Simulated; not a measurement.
## C₂H₅BOSi: molecular dynamics (part 1 of 2)

C₂H₅BOSi, computed with RKS BLYP-d3bjatm/def2-SVP.

The geometry comes from this level: PBE0-D4/def2-TZVP. Figures and captions count atoms from 1; the log counts them from 0 in places.

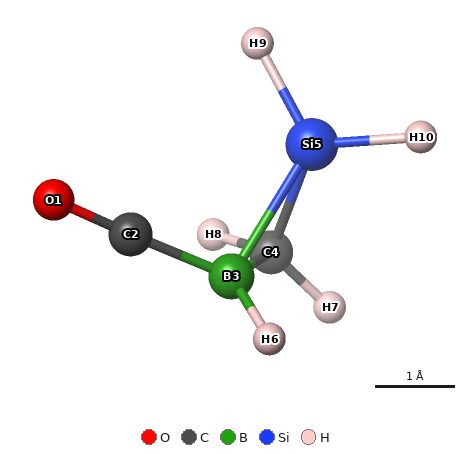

The structure as given in the input (ball-and-stick view, seen at a tilt; atoms are numbered from 1 in the order of the input).

**Input**
```yaml
crystal:
  periodic: [false, false, false]
  atoms:
    - {symbol: O, position_ang: [-0.019060, -0.355146, 2.794492]}
    - {symbol: C, position_ang: [0.162085, -0.554380, 1.683991]}
    - {symbol: B, position_ang: [0.432320, -0.772137, 0.256313]}
    - {symbol: C, position_ang: [-0.718423, -0.429561, -0.835952]}
    - {symbol: Si, position_ang: [0.250886, 1.094902, -0.489584]}
    - {symbol: H, position_ang: [1.435073, -1.382484, 0.034159]}
    - {symbol: H, position_ang: [-0.573888, -0.940024, -1.782282]}
    - {symbol: H, position_ang: [-1.755403, -0.438988, -0.514038]}
    - {symbol: H, position_ang: [-0.416236, 2.160694, 0.289006]}
    - {symbol: H, position_ang: [1.285847, 1.566026, -1.433206]}
basis:
  gaussian: {orbitals: def2-SVP}
hamiltonian: {xc: {name: BLYP}, dispersion: d3bjatm}
md: {timestep: 1 fs, n_steps: 50, ensemble: nvt_langevin, temperature: 1500, initial_velocities: maxwell_boltzmann, friction: 0.01, seed: 588}
```

Run on 2 threads of Arm Neoverse V2, 23 GiB of memory available, shared host.

Run as:
```bash
dft run in.yaml --threads 2 --pin off --events-out ev --progress --plain --max-ram 4352MiB
```

**Output**
```
Functional definition: BLYP
  name "BLYP"
  cite "Becke, Phys. Rev. A 38, 3098 (1988) doi:10.1103/PhysRevA.38.3098"
  cite "Lee, Yang & Parr, Phys. Rev. B 37, 785 (1988) doi:10.1103/PhysRevB.37.785"
  parameter beta = 0.0042
  parameter a = 0.04918
  parameter b = 0.132
  parameter c = 0.2533
  parameter d = 0.349
  exchange = b88_x(beta = beta)
  correlation = lyp_c(a = a, b = b, c = c, d = d)
1099 factors; their error is unknown
mean field evaluation 1: about -12735.9026 eV, gradient 6.5e1 eV
mean field evaluation 2: about -12700.0146 eV, gradient 1.2e2 eV
mean field evaluation 4: about -12746.1115 eV, gradient 2.4e1 eV
mean field evaluation 8: about -12747.4671 eV, gradient 2.2e-1 eV
mean field evaluation 16: about -12747.4093 eV, gradient 1.4e-3 eV
mean field -12747.40929345 eV, -468.4586510298 hartree, gradient 5.4e-5 eV, S^2 0.000000; 0 other end points of the search recorded, 0 dependent functions left out
the calculation of the forces begins
reference -12747.40960672 eV, -468.4586625424 hartree; 22, 22 occupied and 77, 77 virtual orbitals, 1099 factors
md step     0: t =     0.00 fs  T =  1350.0 K  F+E_penalty+E_count = -12747.89153690 eV  E_kin = 1.745010 eV  (29 SCF iters)
these checks for a lower state are left out or cut short: starts, cluster_reference, orbital_swaps, neighbouring_geometries, increment
1099 factors; their error is unknown
mean field -12747.15499722 eV, -468.4493058157 hartree, gradient 2.0e-5 eV, S^2 0.000000; 0 other end points of the search recorded, 0 dependent functions left out
the calculation of the forces begins
reference -12747.15531246 eV, -468.4493174008 hartree; 22, 22 occupied and 77, 77 virtual orbitals, 1099 factors
md step     1: t =     1.00 fs  T =  1207.2 K  F+E_penalty+E_count = -12747.63819974 eV  E_kin = 1.560407 eV  (32 SCF iters, 5 dispersion substeps)
[... from here on the SCF iterations and repeated set-up lines of each step are left out, up to the last step ...]
md step     2: t =     2.00 fs  T =   966.6 K  F+E_penalty+E_count = -12747.26588042 eV  E_kin = 1.249369 eV  (32 SCF iters, 5 dispersion substeps)
md step     3: t =     3.00 fs  T =   869.4 K  F+E_penalty+E_count = -12747.19657199 eV  E_kin = 1.123835 eV  (32 SCF iters, 5 dispersion substeps)
md step     4: t =     4.00 fs  T =  1073.8 K  F+E_penalty+E_count = -12747.30317720 eV  E_kin = 1.388045 eV  (32 SCF iters, 5 dispersion substeps)
md step     5: t =     5.00 fs  T =  1097.5 K  F+E_penalty+E_count = -12747.24395347 eV  E_kin = 1.418646 eV  (33 SCF iters, 5 dispersion substeps)
md step     6: t =     6.00 fs  T =   967.6 K  F+E_penalty+E_count = -12747.03302590 eV  E_kin = 1.250670 eV  (31 SCF iters, 5 dispersion substeps)
md step     7: t =     7.00 fs  T =   829.5 K  F+E_penalty+E_count = -12746.85532002 eV  E_kin = 1.072194 eV  (33 SCF iters, 5 dispersion substeps)
md step     8: t =     8.00 fs  T =   774.7 K  F+E_penalty+E_count = -12746.79720422 eV  E_kin = 1.001326 eV  (33 SCF iters, 5 dispersion substeps)
md step     9: t =     9.00 fs  T =   789.6 K  F+E_penalty+E_count = -12746.84060135 eV  E_kin = 1.020602 eV  (33 SCF iters, 5 dispersion substeps)
md step    10: t =    10.00 fs  T =   871.0 K  F+E_penalty+E_count = -12746.93154098 eV  E_kin = 1.125838 eV  (33 SCF iters, 5 dispersion substeps)
md step    11: t =    11.00 fs  T =   960.4 K  F+E_penalty+E_count = -12746.98034191 eV  E_kin = 1.241363 eV  (33 SCF iters, 5 dispersion substeps)
md step    12: t =    12.00 fs  T =  1001.8 K  F+E_penalty+E_count = -12746.97085852 eV  E_kin = 1.294863 eV  (34 SCF iters, 5 dispersion substeps)
md step    13: t =    13.00 fs  T =  1096.9 K  F+E_penalty+E_count = -12747.05230620 eV  E_kin = 1.417887 eV  (34 SCF iters, 5 dispersion substeps)
md step    14: t =    14.00 fs  T =  1260.6 K  F+E_penalty+E_count = -12747.33714385 eV  E_kin = 1.629410 eV  (32 SCF iters, 5 dispersion substeps)
md step    15: t =    15.00 fs  T =  1371.3 K  F+E_penalty+E_count = -12747.56145409 eV  E_kin = 1.772508 eV  (33 SCF iters, 5 dispersion substeps)
md step    16: t =    16.00 fs  T =  1199.6 K  F+E_penalty+E_count = -12747.50370999 eV  E_kin = 1.550647 eV  (31 SCF iters, 5 dispersion substeps)
md step    17: t =    17.00 fs  T =   984.8 K  F+E_penalty+E_count = -12747.29167216 eV  E_kin = 1.273005 eV  (32 SCF iters, 5 dispersion substeps)
md step    18: t =    18.00 fs  T =   811.6 K  F+E_penalty+E_count = -12747.09213158 eV  E_kin = 1.049114 eV  (32 SCF iters, 5 dispersion substeps)
md step    19: t =    19.00 fs  T =   744.5 K  F+E_penalty+E_count = -12747.02027095 eV  E_kin = 0.962287 eV  (33 SCF iters, 5 dispersion substeps)
md step    20: t =    20.00 fs  T =   923.6 K  F+E_penalty+E_count = -12747.09669030 eV  E_kin = 1.193792 eV  (33 SCF iters, 5 dispersion substeps)
md step    21: t =    21.00 fs  T =   904.4 K  F+E_penalty+E_count = -12747.19512189 eV  E_kin = 1.169079 eV  (33 SCF iters, 5 dispersion substeps)
md step    22: t =    22.00 fs  T =   983.6 K  F+E_penalty+E_count = -12747.22563180 eV  E_kin = 1.271395 eV  (33 SCF iters, 5 dispersion substeps)
md step    23: t =    23.00 fs  T =   833.9 K  F+E_penalty+E_count = -12747.18223305 eV  E_kin = 1.077920 eV  (33 SCF iters, 5 dispersion substeps)
md step    24: t =    24.00 fs  T =   847.5 K  F+E_penalty+E_count = -12747.09365482 eV  E_kin = 1.095443 eV  (33 SCF iters, 5 dispersion substeps)
md step    25: t =    25.00 fs  T =   777.5 K  F+E_penalty+E_count = -12746.99851328 eV  E_kin = 1.004959 eV  (34 SCF iters, 5 dispersion substeps)
md step    26: t =    26.00 fs  T =   716.8 K  F+E_penalty+E_count = -12746.91704733 eV  E_kin = 0.926589 eV  (34 SCF iters, 5 dispersion substeps)
md step    27: t =    27.00 fs  T =   701.6 K  F+E_penalty+E_count = -12746.87622326 eV  E_kin = 0.906835 eV  (34 SCF iters, 5 dispersion substeps)
md step    28: t =    28.00 fs  T =   620.7 K  F+E_penalty+E_count = -12746.88048230 eV  E_kin = 0.802366 eV  (34 SCF iters, 5 dispersion substeps)
md step    29: t =    29.00 fs  T =   616.6 K  F+E_penalty+E_count = -12746.92474707 eV  E_kin = 0.796953 eV  (34 SCF iters, 5 dispersion substeps)
md step    30: t =    30.00 fs  T =   787.3 K  F+E_penalty+E_count = -12747.01352474 eV  E_kin = 1.017651 eV  (34 SCF iters, 5 dispersion substeps)
md step    31: t =    31.00 fs  T =   906.6 K  F+E_penalty+E_count = -12747.09406745 eV  E_kin = 1.171921 eV  (33 SCF iters, 5 dispersion substeps)
md step    32: t =    32.00 fs  T =   914.9 K  F+E_penalty+E_count = -12747.09448949 eV  E_kin = 1.182579 eV  (34 SCF iters, 5 dispersion substeps)
md step    33: t =    33.00 fs  T =   835.2 K  F+E_penalty+E_count = -12746.99029145 eV  E_kin = 1.079560 eV  (34 SCF iters, 5 dispersion substeps)
md step    34: t =    34.00 fs  T =   826.3 K  F+E_penalty+E_count = -12746.89616011 eV  E_kin = 1.068086 eV  (33 SCF iters, 5 dispersion substeps)
md step    35: t =    35.00 fs  T =   901.8 K  F+E_penalty+E_count = -12746.95508099 eV  E_kin = 1.165636 eV  (33 SCF iters, 5 dispersion substeps)
md step    36: t =    36.00 fs  T =  1093.3 K  F+E_penalty+E_count = -12747.10484404 eV  E_kin = 1.413140 eV  (33 SCF iters, 5 dispersion substeps)
md step    37: t =    37.00 fs  T =  1199.7 K  F+E_penalty+E_count = -12747.16917793 eV  E_kin = 1.550759 eV  (32 SCF iters, 5 dispersion substeps)
md step    38: t =    38.00 fs  T =  1047.4 K  F+E_penalty+E_count = -12747.08278699 eV  E_kin = 1.353924 eV  (32 SCF iters, 5 dispersion substeps)
md step    39: t =    39.00 fs  T =  1023.3 K  F+E_penalty+E_count = -12746.94660427 eV  E_kin = 1.322665 eV  (34 SCF iters, 5 dispersion substeps)
md step    40: t =    40.00 fs  T =   925.3 K  F+E_penalty+E_count = -12746.83236297 eV  E_kin = 1.196087 eV  (34 SCF iters, 5 dispersion substeps)
md step    41: t =    41.00 fs  T =   813.3 K  F+E_penalty+E_count = -12746.77062640 eV  E_kin = 1.051213 eV  (33 SCF iters, 5 dispersion substeps)
md step    42: t =    42.00 fs  T =   843.5 K  F+E_penalty+E_count = -12746.75723240 eV  E_kin = 1.090319 eV  (34 SCF iters, 5 dispersion substeps)
md step    43: t =    43.00 fs  T =   756.4 K  F+E_penalty+E_count = -12746.74855782 eV  E_kin = 0.977740 eV  (34 SCF iters, 5 dispersion substeps)
md step    44: t =    44.00 fs  T =   804.9 K  F+E_penalty+E_count = -12746.72505996 eV  E_kin = 1.040449 eV  (34 SCF iters, 5 dispersion substeps)
md step    45: t =    45.00 fs  T =   811.1 K  F+E_penalty+E_count = -12746.67321090 eV  E_kin = 1.048400 eV  (34 SCF iters, 5 dispersion substeps)
md step    46: t =    46.00 fs  T =   792.8 K  F+E_penalty+E_count = -12746.65781825 eV  E_kin = 1.024790 eV  (32 SCF iters, 5 dispersion substeps)
md step    47: t =    47.00 fs  T =   843.9 K  F+E_penalty+E_count = -12746.75411394 eV  E_kin = 1.090853 eV  (33 SCF iters, 5 dispersion substeps)
md step    48: t =    48.00 fs  T =  1067.1 K  F+E_penalty+E_count = -12746.91614630 eV  E_kin = 1.379340 eV  (33 SCF iters, 5 dispersion substeps)
md step    49: t =    49.00 fs  T =  1156.5 K  F+E_penalty+E_count = -12747.03304026 eV  E_kin = 1.494933 eV  (33 SCF iters, 5 dispersion substeps)
these checks for a lower state are left out or cut short: starts, cluster_reference, orbital_swaps, neighbouring_geometries, increment
1099 factors; their error is unknown
mean field -12746.61447068 eV, -468.4294418319 hartree, gradient 1.4e-5 eV, S^2 0.000000; 0 other end points of the search recorded, 0 dependent functions left out
the calculation of the forces begins
reference -12746.61478265 eV, -468.4294532966 hartree; 22, 22 occupied and 77, 77 virtual orbitals, 1099 factors
1099 factors; their error is unknown
mean field evaluation 416: about -12694.2623 eV, gradient 1.2e2 eV
mean field -12746.61447068 eV, -468.4294418319 hartree, gradient 1.4e-5 eV, S^2 0.000000; 1 other end points of the search recorded, 0 dependent functions left out
the calculation of the forces begins
reference -12746.61478265 eV, -468.4294532966 hartree; 22, 22 occupied and 77, 77 virtual orbitals, 1099 factors
md step    50: t =    50.00 fs  T =  1142.9 K  F+E_penalty+E_count = -12747.09563610 eV  E_kin = 1.477360 eV  (30 SCF iters, 5 dispersion substeps)
```

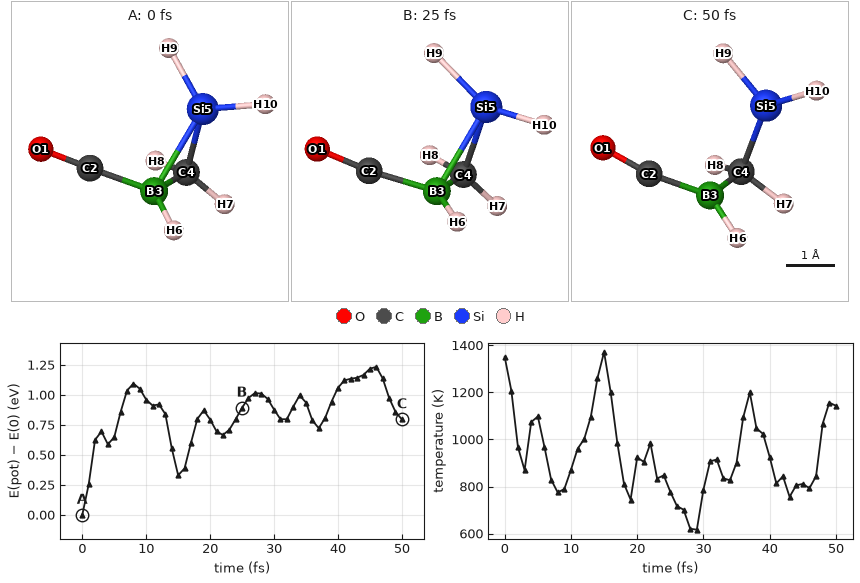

Frames of the molecular dynamics (ball-and-stick, seen at a tilt) above the curves, on which the letters mark them. The trajectory kept here has 51 frames over 50 fs. The temperature starts at 1350 K, ranges from 617 to 1371 K and averages 882 K over the second half. The potential energy ends 0.796 eV above its first value. After an unweighted best fit of the last frame on the first, the root-mean-square displacement is 0.21 Å, and H10 has moved furthest (0.35 Å).

```
Total energy: -12747.09594807 eV, -468.4471357997 hartree
Atom 0 at    -0.347007    -0.498944     2.584756 Å, force    -2.293509     0.311036     4.945163 eV/Å
Atom 1 at     0.215886    -0.657367     1.625931 Å, force     0.966624     0.023547    -2.572197 eV/Å
Atom 2 at     0.696284    -0.658359     0.295940 Å, force     0.461765     0.851763    -2.696206 eV/Å
Atom 3 at    -0.282620    -0.183786    -0.928435 Å, force     0.065640    -0.280477    -1.194104 eV/Å
Atom 4 at     0.465864     1.475252    -0.340093 Å, force     0.305012    -1.030818     0.467118 eV/Å
Atom 5 at     1.679543    -1.183405    -0.067554 Å, force     0.904616    -0.432871     0.070799 eV/Å
Atom 6 at     0.246530    -0.494871    -1.879403 Å, force    -0.529160     0.114724     0.574386 eV/Å
Atom 7 at    -1.396563    -0.422816    -1.033221 Å, force     1.044445     0.659430     0.346312 eV/Å
Atom 8 at    -0.211795     2.174711     0.715808 Å, force    -0.907617     0.378312     0.759722 eV/Å
Atom 9 at     1.702146     2.325780    -0.514858 Å, force    -0.017815    -0.594644    -0.700992 eV/Å
Dipole moment:    -0.058634     0.090460    -0.187196 e Å
```

**Trajectory as extended XYZ (Å, eV, eV/Å), 20 of the 51 frames kept, from step=0 to step=50**
```
10
Properties=species:S:1:pos:R:3:forces:R:3 step=0 time_fs=0.0 energy=-12747.89154 temperature=1350.0
O    -0.0191   -0.3551    2.7945   -0.4046   0.4285   2.4160
C     0.1621   -0.5544    1.6840    0.3316  -0.4808  -1.8034
B     0.4323   -0.7721    0.2563   -0.0860  -0.1338   0.0395
C    -0.7184   -0.4296   -0.8360    0.0155  -0.1501   0.0097
Si    0.2509    1.0949   -0.4896    0.2178   0.5931  -0.1440
H     1.4351   -1.3825    0.0342    0.3422  -0.2325  -0.1324
H    -0.5739   -0.9400   -1.7823    0.0731  -0.2642  -0.5175
H    -1.7554   -0.4390   -0.5140   -0.5468  -0.0043   0.1645
H    -0.4162    2.1607    0.2890   -0.1061   0.1581   0.1343
H     1.2858    1.5660   -1.4332    0.1634   0.0860  -0.1666
10
Properties=species:S:1:pos:R:3:forces:R:3 step=3 time_fs=3.0 energy=-12747.19657 temperature=869.4
O    -0.0460   -0.3895    2.7931   -0.6679   0.5992   3.8554
C     0.1225   -0.5579    1.6877    0.7843  -0.7633  -3.6005
B     0.4341   -0.7561    0.2516    1.5561  -0.8874   0.3485
C    -0.6964   -0.4105   -0.8519    2.2252   0.6166   1.0773
Si    0.2516    1.0885   -0.4779    2.6618   0.9009  -1.8139
H     1.5721   -1.3328    0.0937   -1.1955   0.4623   0.0497
H    -0.5072   -0.7914   -1.7899   -0.0040  -1.3822  -2.5257
H    -1.6277   -0.3924   -0.4311   -3.2387  -0.1801   0.6831
H    -0.2677    2.1850    0.1886   -1.2864   1.6251   1.4186
H     1.3716    1.7595   -1.3884   -0.8350  -0.9910   0.5073
10
Properties=species:S:1:pos:R:3:forces:R:3 step=5 time_fs=5.0 energy=-12747.24395 temperature=1097.5
O    -0.0697   -0.4065    2.8026   -0.3791   0.2244   1.5894
C     0.0995   -0.5628    1.6757    0.6002  -0.3807  -1.3389
B     0.4437   -0.7466    0.2446    1.7960  -0.9620   0.7789
C    -0.6708   -0.3940   -0.8536   -0.7319  -0.8892  -1.0384
Si    0.2580    1.0870   -0.4738    2.3175   3.3774  -0.7236
H     1.6192   -1.2639    0.1510   -1.2554   0.3389  -0.1047
H    -0.4501   -0.7673   -1.9048   -0.9281  -0.0818   1.0397
H    -1.6686   -0.3752   -0.3372    0.1686  -0.3106  -1.1910
H    -0.2129    2.3020    0.2065   -0.7554   0.0206   0.5869
H     1.3808    1.8490   -1.3414   -0.8323  -1.3369   0.4017
10
Properties=species:S:1:pos:R:3:forces:R:3 step=8 time_fs=8.0 energy=-12746.79720 temperature=774.7
O    -0.1122   -0.4294    2.8157    0.1077  -0.3232  -2.8896
C     0.0577   -0.5664    1.6372    0.2048   0.2463   3.7096
B     0.4727   -0.7393    0.2425    0.2913  -0.3854   0.4971
C    -0.6409   -0.3773   -0.8604   -2.1759  -1.2604  -1.6492
Si    0.2716    1.0972   -0.4700    1.2634   5.0738   0.7955
H     1.6118   -1.1275    0.2225    0.1547  -0.3811  -0.3443
H    -0.4560   -0.7108   -1.9889   -0.9809   0.1247   2.2154
H    -1.7001   -0.3716   -0.2943    1.7206  -0.2555  -1.9603
H    -0.1732    2.4570    0.2765   -0.3171  -1.6048  -0.2680
H     1.3512    1.8868   -1.2569   -0.2685  -1.2345  -0.1063
```

Time and hardware: the run behind this (10 atoms in its input) needed 82 s on 2 threads of Arm Neoverse V2. The machine was shared with other jobs. The program was a development build.
